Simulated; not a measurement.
# EuRhGe₃: which moments are parallel?

EuRhGe₃ in the tetragonal space group I4mm. Collinear spins, PBE+U. Red arrows stand for moments up, blue ones for moments down; the arrows' direction in space is only a way to draw them. Other atoms are drawn small. Thin lines mark a cell that repeats in the calculation.

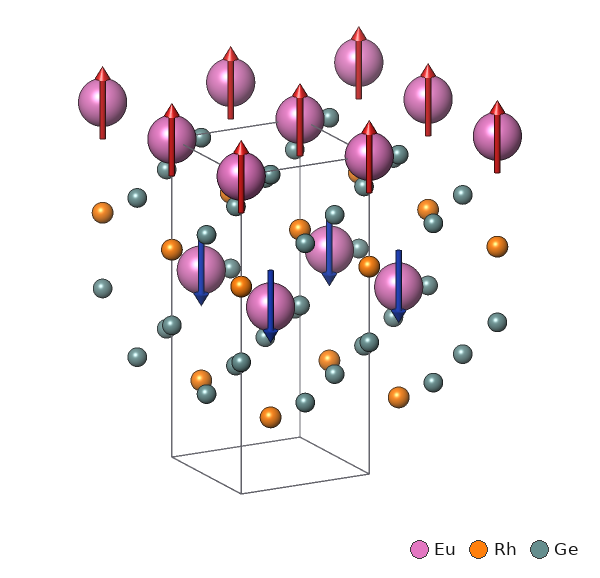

The Eu atoms carry 6.90 μB each, as the program attributes them to the atoms. Counted once each, as many moments point up as down, so the order is antiferromagnetic; the picture shows some atoms more than once. Seen from any one Eu atom, all four Eu at 4.41 Å are parallel; all eight Eu at 5.92 Å are antiparallel; all four Eu at 6.24 Å are parallel. One run doesn't tell whether another order has a lower energy.

Measured cost: 66 s on 4 threads of Arm Neoverse V2, shared host (SCF, PBE+U, spin-polarised, EuGe3Rh, 10 atoms, k-mesh 5×10×10, cutoff 420 eV).
